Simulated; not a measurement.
# CuCl₂ (doublet): from a generated start to a stationary point

Aim: relax a generated start of CuCl₂ (doublet) and see which bonds hold.

The runs use an electronic-structure code, Gaussian basis; UKS PBE0/def2-TZVP.

### Step 1. Starting geometry

3 atoms, charge 0, spin multiplicity 2.

Atoms are counted from 1 here; the program's logs count them from 0.

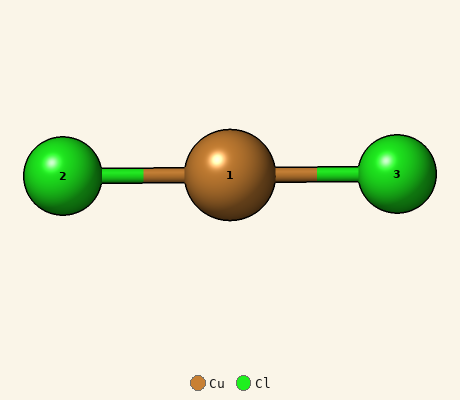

The starting geometry (copper orange, chlorine green); atoms are numbered from 1 in the order of the file.

The start was built by rule and, where that kept it together, relaxed with GFN2-xTB. Sticks and bond lists go by distance. 

### Step 2. The run

File in.yaml:

```yaml
crystal:
  periodic: [false, false, false]
  atoms:
    - {symbol: Cu, position_ang: [0.000000, 0.000000, 0.000000]}
    - {symbol: Cl, position_ang: [0.000000, 0.000000, 2.034999]}
    - {symbol: Cl, position_ang: [0.000000, 0.000000, -2.034999]}
basis:
  gaussian: {orbitals: def2-TZVP}
magnetization: {spin_polarized: true, initial_magnetization: 1}
hamiltonian: {xc: pbe0}
relax: {f_tol: 0.004, max_steps: 80}
```

Launch:

```sh
> dft run in.yaml --threads 1 --pin off --events-out ev --progress --plain --max-ram 2176MiB
```

Log, shortened:

```text
Functional definition: PBE0
  name "PBE0"
  cite "Adamo & Barone, J. Chem. Phys. 110, 6158 (1999) doi:10.1063/1.478522"
  cite "Perdew, Burke & Ernzerhof, Phys. Rev. Lett. 77, 3865 (1996) doi:10.1103/PhysRevLett.77.3865"
  parent pbe
[...]
970 factors; integrals over basis functions are off by at most 4.3e-4 eV
[...]
mean field -69673.71972850 eV, -2560.4619734788 hartree, gradient 6.2e-6 eV, S^2 0.756015; 3 other end points of the search recorded, 0 dependent functions left out
[...]
reference -69673.71975869 eV, -2560.4619745886 hartree; 32, 31 occupied and 87, 88 virtual orbitals, 970 factors
relax step   1: F+E_penalty+E_count = -69673.71972850 eV  Δ(F+E_penalty+E_count) = +0.000e0 eV  max|allowed force component| = 4.452e-1 eV/Å  Δτ_max = 0.0000 Å  (101 SCF iters, accepted)
[...]
relax step   2: F+E_penalty+E_count = -69673.73136255 eV  Δ(F+E_penalty+E_count) = -1.163e-2 eV  max|allowed force component| = 2.833e-2 eV/Å  Δτ_max = 0.0250 Å  (63 SCF iters, accepted)
[...]
relax step   3: F+E_penalty+E_count = -69673.73141347 eV  Δ(F+E_penalty+E_count) = -5.092e-5 eV  max|allowed force component| = 2.527e-3 eV/Å  Δτ_max = 0.0017 Å  (53 SCF iters, accepted)
970 factors; integrals over basis functions are off by at most 4.2e-4 eV
[...]
mean field -69673.73141347 eV, -2560.4624028937 hartree, gradient 7.8e-6 eV, S^2 0.755975; 4 other end points of the search recorded, 0 dependent functions left out
[...]
reference -69673.73144372 eV, -2560.4624040054 hartree; 32, 31 occupied and 87, 88 virtual orbitals, 970 factors
Total energy: -69673.73144372 eV, -2560.4624040054 hartree
Atom 0 at    -0.000000    -0.000000     0.000000 Å, force     0.000000    -0.000000     0.000000 eV/Å
Atom 1 at     0.000000     0.000000     2.061664 Å, force    -0.000000     0.000000     0.002527 eV/Å
Atom 2 at     0.000000     0.000000    -2.061664 Å, force    -0.000000     0.000000    -0.002527 eV/Å
Dipole moment:    -0.000000    -0.000000    -0.000000 e Å
```

Wall time 59 s (1 thread of Arm Neoverse V2, shared host); peak memory 0.36 GiB.

Relaxation path:

```tsv
step	energy from step 1 (eV)	largest force component (eV/Å)
1	0.0000	0.4452
2	-0.0116	0.0283
3	-0.0117	0.0025
```

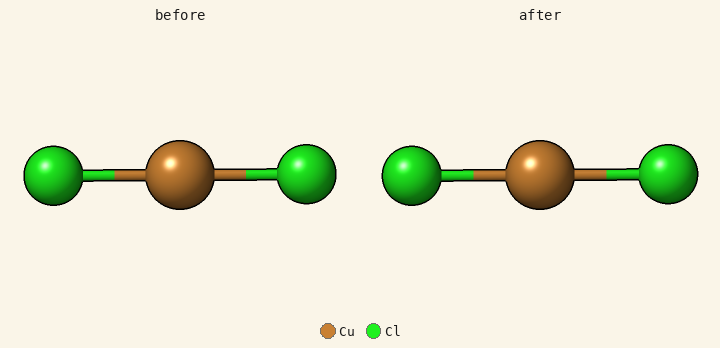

Before and after, at one scale.

Bond lengths before and after, largest changes first:

```tsv
bond	before (Å)	after (Å)	change (Å)
Cu1–Cl3	2.035	2.062	+0.027
Cu1–Cl2	2.035	2.062	+0.027
```

Mulliken charges at the end point, from the report:

```tsv
atom	value (e)
Cu1	0.51
Cl2	-0.25
Cl3	-0.25
```

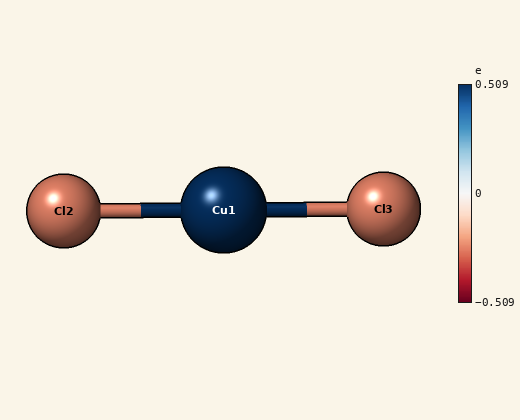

Mulliken charges at the end point, from the report, as colours on the atoms.

At the end: Bond lengths: Cu1–Cl2 2.062 Å, Cu1–Cl3 2.062 Å. Angles: Cl2–Cu1–Cl3 180.0°.

### Step 3. Results

| quantity | value |
| --- | --- |
| steps | 3 |
| energy gained | 0.012 eV |
| shift from the start (rms) | 0.022 Å |
| total energy | -69673.7314 eV |
| dipole moment | 0.00 D |
| ⟨S²⟩ | 0.756 |

What this shows: The bonds of the start are those of the end. Cu1–Cl3 went from 2.035 to 2.062 Å. No vibrations were run, so this is a stationary point, not a proven minimum, and this spin need not be the ground state's.
